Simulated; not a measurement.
# C3H6Si: Born-Oppenheimer dynamics

What does C3H6Si do in its first 30 fs at constant energy, with the temperature set to 1000 K?

Program: an electronic-structure code, Gaussian basis. Level of theory: BLYP/6-31G* with D3(BJ) with three-body dispersion. These are calculated values, not measurements.

### Step 1. The geometry

The geometry comes from an earlier relaxation with PBE0-D4 in a triple-zeta def2 set; it is a stationary point, not always the lowest conformer.

SMILES `C=C=C[SiH3]`, 10 atoms, charge 0, spin multiplicity 1.

Atoms are counted from 1 here; the program's logs count them from 0.

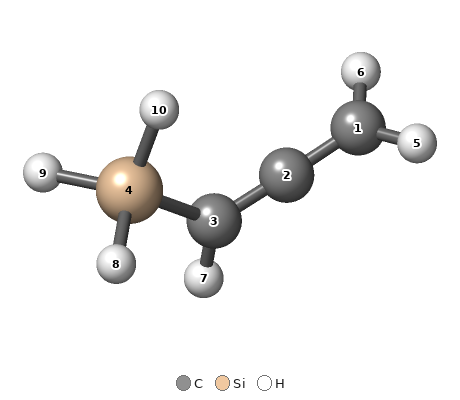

The geometry (carbon grey, silicon light orange, hydrogen white); atoms are numbered from 1 in the order of the file.

Geometry (Å):

```mol
C3H6Si
  3D, bonds by distance, orders not assigned

 10  9  0  0  0  0  0  0  0  0999 V2000
   -1.3058    1.5640   -0.7946 C   0  0
   -0.4415    0.5943   -0.7380 C   0  0
    0.4191   -0.3767   -0.6409 C   0  0
    0.8766   -1.1061    1.0088 Si  0  0
   -0.9886    2.5997   -0.7405 H   0  0
   -2.3659    1.3627   -0.9043 H   0  0
    0.8749   -0.7635   -1.5514 H   0  0
    2.3353   -0.9495    1.2566 H   0  0
    0.5679   -2.5613    1.0322 H   0  0
    0.1111   -0.4147    2.0749 H   0  0
  1  2  8  0
  2  3  8  0
  3  4  8  0
  1  5  8  0
  1  6  8  0
  3  7  8  0
  4  8  8  0
  4  9  8  0
  4 10  8  0
M  END
```

### Step 2. The run

in.yaml

```yaml
crystal:
  periodic: [false, false, false]
  atoms:
    - {symbol: C, position_ang: [-1.305759, 1.563980, -0.794628]}
    - {symbol: C, position_ang: [-0.441531, 0.594280, -0.737991]}
    - {symbol: C, position_ang: [0.419115, -0.376727, -0.640872]}
    - {symbol: Si, position_ang: [0.876591, -1.106097, 1.008819]}
    - {symbol: H, position_ang: [-0.988565, 2.599745, -0.740505]}
    - {symbol: H, position_ang: [-2.365871, 1.362684, -0.904280]}
    - {symbol: H, position_ang: [0.874883, -0.763458, -1.551357]}
    - {symbol: H, position_ang: [2.335282, -0.949538, 1.256559]}
    - {symbol: H, position_ang: [0.567874, -2.561329, 1.032185]}
    - {symbol: H, position_ang: [0.111082, -0.414740, 2.074871]}
basis:
  gaussian: {orbitals: "6-31G*"}
hamiltonian: {xc: {name: BLYP}, dispersion: d3bjatm}
md: {timestep: 1 fs, n_steps: 30, ensemble: nve, temperature: 1000, initial_velocities: maxwell_boltzmann, seed: 27}
```

The run is started by

```console
$ dft run in.yaml --threads 2 --pin off --events-out ev --progress --plain --max-ram 4352MiB
```

The log of the run:

```text
Functional definition: BLYP
  name "BLYP"
  cite "Becke, Phys. Rev. A 38, 3098 (1988) doi:10.1103/PhysRevA.38.3098"
  cite "Lee, Yang & Parr, Phys. Rev. B 37, 785 (1988) doi:10.1103/PhysRevB.37.785"
  parameter beta = 0.0042
  parameter a = 0.04918
  parameter b = 0.132
  parameter c = 0.2533
  parameter d = 0.349
  exchange = b88_x(beta = beta)
  correlation = lyp_c(a = a, b = b, c = c, d = d)
963 factors; their error is unknown
mean field evaluation 1: about -11074.9669 eV, gradient 5.3e1 eV
mean field evaluation 2: about -11069.4726 eV, gradient 6.7e1 eV
mean field evaluation 4: about -11082.1949 eV, gradient 6.9e0 eV
mean field evaluation 8: about -11082.3217 eV, gradient 1.8e-1 eV
mean field evaluation 16: about -11082.2469 eV, gradient 6.0e-5 eV
mean field -11082.24694549 eV, -407.2650634301 hartree, gradient 7.1e-6 eV, S^2 0.000000; 0 other end points of the search recorded, 0 dependent functions left out
the calculation of the forces begins
reference -11082.24725587 eV, -407.2650748362 hartree; 19, 19 occupied and 57, 57 virtual orbitals, 963 factors
md step     0: t =     0.00 fs  T =  1000.0 K  F+E_penalty+E_count = -11082.66092319 eV  E_kin = 1.034080 eV  conserved = -11081.62684320 eV  (27 SCF iters)
these checks for a lower state are left out or cut short: starts, cluster_reference, orbital_swaps, neighbouring_geometries, increment
963 factors; their error is unknown
mean field -11082.15089759 eV, -407.2615337348 hartree, gradient 1.8e-5 eV, S^2 0.000000; 0 other end points of the search recorded, 0 dependent functions left out
the calculation of the forces begins
reference -11082.15120749 eV, -407.2615451235 hartree; 19, 19 occupied and 57, 57 virtual orbitals, 963 factors
md step     1: t =     1.00 fs  T =   914.1 K  F+E_penalty+E_count = -11082.56606527 eV  E_kin = 0.945245 eV  conserved = -11081.62082074 eV  (30 SCF iters, 3 dispersion substeps)
these checks for a lower state are left out or cut short: starts, cluster_reference, orbital_swaps, neighbouring_geometries, increment
963 factors; their error is unknown
mean field evaluation 32: about -11082.0067 eV, gradient 1.8e-5 eV
mean field -11082.00665063 eV, -407.2562327566 hartree, gradient 1.8e-5 eV, S^2 0.000000; 0 other end points of the search recorded, 0 dependent functions left out
the calculation of the forces begins
reference -11082.00696083 eV, -407.2562441563 hartree; 19, 19 occupied and 57, 57 virtual orbitals, 963 factors
md step     2: t =     2.00 fs  T =   781.2 K  F+E_penalty+E_count = -11082.42263692 eV  E_kin = 0.807775 eV  conserved = -11081.61486165 eV  (30 SCF iters, 3 dispersion substeps)
[... from here on, the SCF cycles and remarks between the steps are left out ...]
md step     3: t =     3.00 fs  T =   675.1 K  F+E_penalty+E_count = -11082.31475587 eV  E_kin = 0.698057 eV  conserved = -11081.61669875 eV  (31 SCF iters, 3 dispersion substeps)
md step     4: t =     4.00 fs  T =   583.0 K  F+E_penalty+E_count = -11082.22282626 eV  E_kin = 0.602866 eV  conserved = -11081.61996004 eV  (30 SCF iters, 3 dispersion substeps)
md step     5: t =     5.00 fs  T =   468.8 K  F+E_penalty+E_count = -11082.10294122 eV  E_kin = 0.484782 eV  conserved = -11081.61815894 eV  (31 SCF iters, 3 dispersion substeps)
md step     6: t =     6.00 fs  T =   352.8 K  F+E_penalty+E_count = -11081.97896924 eV  E_kin = 0.364875 eV  conserved = -11081.61409461 eV  (30 SCF iters, 3 dispersion substeps)
md step     7: t =     7.00 fs  T =   288.3 K  F+E_penalty+E_count = -11081.91038750 eV  E_kin = 0.298096 eV  conserved = -11081.61229128 eV  (31 SCF iters, 3 dispersion substeps)
md step     8: t =     8.00 fs  T =   300.2 K  F+E_penalty+E_count = -11081.92481518 eV  E_kin = 0.310441 eV  conserved = -11081.61437423 eV  (32 SCF iters, 3 dispersion substeps)
md step     9: t =     9.00 fs  T =   359.2 K  F+E_penalty+E_count = -11081.99060256 eV  E_kin = 0.371472 eV  conserved = -11081.61913009 eV  (30 SCF iters, 3 dispersion substeps)
md step    10: t =    10.00 fs  T =   400.7 K  F+E_penalty+E_count = -11082.03695870 eV  E_kin = 0.414314 eV  conserved = -11081.62264449 eV  (31 SCF iters, 3 dispersion substeps)
md step    11: t =    11.00 fs  T =   383.4 K  F+E_penalty+E_count = -11082.01651912 eV  E_kin = 0.396493 eV  conserved = -11081.62002605 eV  (31 SCF iters, 3 dispersion substeps)
md step    12: t =    12.00 fs  T =   348.7 K  F+E_penalty+E_count = -11081.97351542 eV  E_kin = 0.360604 eV  conserved = -11081.61291150 eV  (30 SCF iters, 3 dispersion substeps)
md step    13: t =    13.00 fs  T =   384.3 K  F+E_penalty+E_count = -11082.00963053 eV  E_kin = 0.397358 eV  conserved = -11081.61227298 eV  (29 SCF iters, 3 dispersion substeps)
md step    14: t =    14.00 fs  T =   495.3 K  F+E_penalty+E_count = -11082.13242860 eV  E_kin = 0.512147 eV  conserved = -11081.62028181 eV  (31 SCF iters, 3 dispersion substeps)
md step    15: t =    15.00 fs  T =   583.1 K  F+E_penalty+E_count = -11082.22829571 eV  E_kin = 0.603013 eV  conserved = -11081.62528268 eV  (30 SCF iters, 3 dispersion substeps)
md step    16: t =    16.00 fs  T =   577.3 K  F+E_penalty+E_count = -11082.21956335 eV  E_kin = 0.597012 eV  conserved = -11081.62255111 eV  (32 SCF iters, 3 dispersion substeps)
md step    17: t =    17.00 fs  T =   506.4 K  F+E_penalty+E_count = -11082.14066092 eV  E_kin = 0.523667 eV  conserved = -11081.61699360 eV  (29 SCF iters, 3 dispersion substeps)
md step    18: t =    18.00 fs  T =   445.2 K  F+E_penalty+E_count = -11082.07398641 eV  E_kin = 0.460422 eV  conserved = -11081.61356460 eV  (32 SCF iters, 3 dispersion substeps)
md step    19: t =    19.00 fs  T =   443.3 K  F+E_penalty+E_count = -11082.07257337 eV  E_kin = 0.458448 eV  conserved = -11081.61412560 eV  (31 SCF iters, 3 dispersion substeps)
md step    20: t =    20.00 fs  T =   493.2 K  F+E_penalty+E_count = -11082.12799012 eV  E_kin = 0.510045 eV  conserved = -11081.61794473 eV  (31 SCF iters, 3 dispersion substeps)
md step    21: t =    21.00 fs  T =   543.1 K  F+E_penalty+E_count = -11082.18313140 eV  E_kin = 0.561628 eV  conserved = -11081.62150348 eV  (32 SCF iters, 3 dispersion substeps)
md step    22: t =    22.00 fs  T =   550.2 K  F+E_penalty+E_count = -11082.18895428 eV  E_kin = 0.568998 eV  conserved = -11081.61995641 eV  (32 SCF iters, 3 dispersion substeps)
md step    23: t =    23.00 fs  T =   538.2 K  F+E_penalty+E_count = -11082.17144919 eV  E_kin = 0.556542 eV  conserved = -11081.61490706 eV  (32 SCF iters, 3 dispersion substeps)
md step    24: t =    24.00 fs  T =   564.5 K  F+E_penalty+E_count = -11082.19979266 eV  E_kin = 0.583753 eV  conserved = -11081.61603983 eV  (30 SCF iters, 3 dispersion substeps)
md step    25: t =    25.00 fs  T =   613.0 K  F+E_penalty+E_count = -11082.25673116 eV  E_kin = 0.633889 eV  conserved = -11081.62284204 eV  (30 SCF iters, 3 dispersion substeps)
md step    26: t =    26.00 fs  T =   603.0 K  F+E_penalty+E_count = -11082.24774976 eV  E_kin = 0.623513 eV  conserved = -11081.62423633 eV  (31 SCF iters, 3 dispersion substeps)
md step    27: t =    27.00 fs  T =   514.2 K  F+E_penalty+E_count = -11082.15027773 eV  E_kin = 0.531720 eV  conserved = -11081.61855783 eV  (31 SCF iters, 3 dispersion substeps)
md step    28: t =    28.00 fs  T =   418.0 K  F+E_penalty+E_count = -11082.04494599 eV  E_kin = 0.432219 eV  conserved = -11081.61272656 eV  (32 SCF iters, 3 dispersion substeps)
md step    29: t =    29.00 fs  T =   394.0 K  F+E_penalty+E_count = -11082.01921948 eV  E_kin = 0.407408 eV  conserved = -11081.61181188 eV  (29 SCF iters, 3 dispersion substeps)
these checks for a lower state are left out or cut short: starts, cluster_reference, orbital_swaps, neighbouring_geometries, increment
963 factors; their error is unknown
mean field -11081.68452615 eV, -407.2443949005 hartree, gradient 2.4e-5 eV, S^2 0.000000; 0 other end points of the search recorded, 0 dependent functions left out
the calculation of the forces begins
reference -11081.68484984 eV, -407.2444067958 hartree; 19, 19 occupied and 57, 57 virtual orbitals, 963 factors
963 factors; their error is unknown
mean field evaluation 256: about -11081.7469 eV, gradient 2.0e0 eV
mean field -11081.68452615 eV, -407.2443949005 hartree, gradient 3.1e-5 eV, S^2 0.000000; 1 other end points of the search recorded, 0 dependent functions left out
the calculation of the forces begins
reference -11081.68484984 eV, -407.2444067958 hartree; 19, 19 occupied and 57, 57 virtual orbitals, 963 factors
md step    30: t =    30.00 fs  T =   456.7 K  F+E_penalty+E_count = -11082.08817202 eV  E_kin = 0.472265 eV  conserved = -11081.61590697 eV  (30 SCF iters, 3 dispersion substeps)
Total energy: -11082.08849570 eV, -407.2592405078 hartree
Atom 0 at    -1.341418     1.584939    -0.893049 Å, force    -2.021912     2.638897     0.646971 eV/Å
Atom 1 at    -0.415626     0.715365    -0.742977 Å, force     0.706282    -1.904939    -0.051278 eV/Å
Atom 2 at     0.326693    -0.346013    -0.635111 Å, force     2.280531    -1.977491     0.147929 eV/Å
Atom 3 at     0.902502    -1.177352     1.039097 Å, force     0.690773     1.669308    -0.735171 eV/Å
Atom 4 at    -1.049723     2.675185    -0.749747 Å, force    -0.868347    -0.974867    -0.356092 eV/Å
Atom 5 at    -2.423884     1.225992    -0.870177 Å, force     1.137743     0.819960    -0.323797 eV/Å
Atom 6 at     0.886812    -0.779197    -1.529206 Å, force    -0.810481     0.523356     0.659825 eV/Å
Atom 7 at     2.341498    -0.918581     1.339289 Å, force     0.384231     0.030682    -0.467586 eV/Å
Atom 8 at     0.871757    -2.625405     1.143241 Å, force    -0.604176    -0.808075    -0.070933 eV/Å
Atom 9 at     0.403790    -0.377856     2.153993 Å, force    -0.894642    -0.016831     0.550133 eV/Å
Dipole moment:    -0.121846    -0.016351    -0.082790 e Å
```

Run time: 40 s. Hardware: 2 threads of Arm Neoverse V1, shared host.

### Step 3. Frames and traces

Every 2 steps, with energies from the start:

```tsv
time (fs)	T (K)	potential (meV)	conserved (meV)	Si4–H10 (Å)
0.0	1000	0.0	0.00	1.483
2.0	781	238.3	11.98	1.545
4.0	583	438.1	6.88	1.582
6.0	353	682.0	12.75	1.576
8.0	300	736.1	12.47	1.527
10.0	401	624.0	4.20	1.462
12.0	349	687.4	13.93	1.422
14.0	495	528.5	6.56	1.440
16.0	577	441.4	4.29	1.501
18.0	445	586.9	13.28	1.561
20.0	493	532.9	8.90	1.586
22.0	550	472.0	6.89	1.565
24.0	565	461.1	10.80	1.508
26.0	603	413.2	2.61	1.447
28.0	418	616.0	14.12	1.424
30.0	457	572.8	10.94	1.460
```

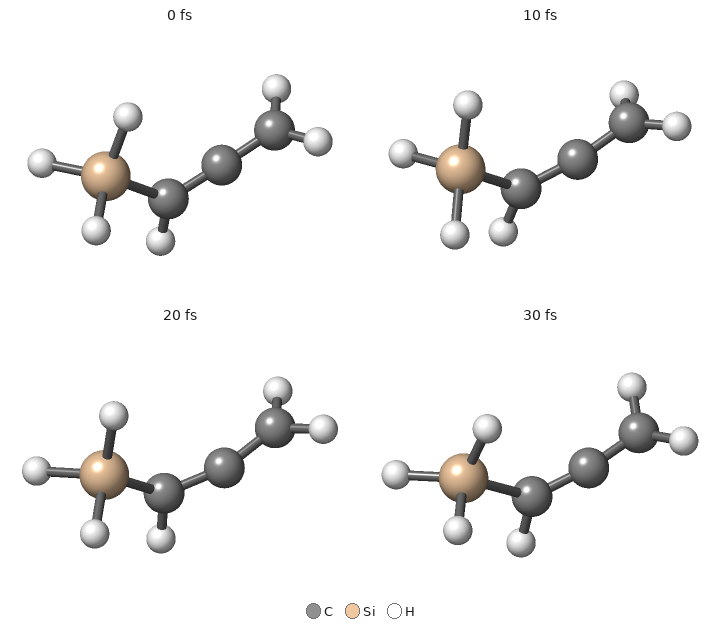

Four frames; sticks are those of the first frame.

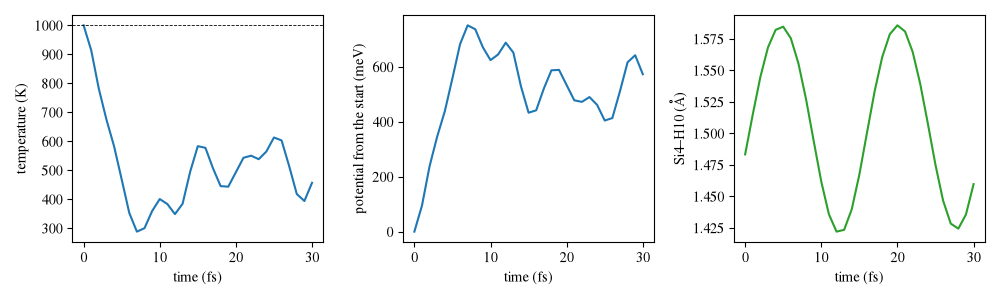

Temperature (the set value dashed), potential energy and the bond that swings most.

Positions (Å) and forces (eV/Å) at 30.0 fs:

```xyz
10

C    -1.341    1.585   -0.893   -2.022    2.639    0.647
C    -0.416    0.715   -0.743    0.706   -1.905   -0.051
C     0.327   -0.346   -0.635    2.281   -1.977    0.148
Si    0.903   -1.177    1.039    0.691    1.669   -0.735
H    -1.050    2.675   -0.750   -0.868   -0.975   -0.356
H    -2.424    1.226   -0.870    1.138    0.820   -0.324
H     0.887   -0.779   -1.529   -0.810    0.523    0.660
H     2.341   -0.919    1.339    0.384    0.031   -0.468
H     0.872   -2.625    1.143   -0.604   -0.808   -0.071
H     0.404   -0.378    2.154   -0.895   -0.017    0.550
```

### Step 4. Results

```
                              quantity                          value
                                length             30 steps of 1.0 fs
     temperature, first and last frame                    1000, 457 K
              temperature, second half  mean 515 K, from 394 to 613 K
                swing of the potential                        751 meV
largest change of the conserved energy                      15.03 meV
                      range of Si4–H10               1.422 to 1.586 Å
```

What this shows: From 1000 K at the start the temperature swings between 288 and 1000 K: with 10 atoms it has no steady value yet; starting near a minimum, about half of the kinetic energy flows into the potential. The conserved energy moves by 15.03 meV, 2.0 % of the potential's swing, so the step is short enough for this stretch. Si4–H10 swings most, by 0.16 Å; no bond breaks. A run of 30 fs gives no averages.
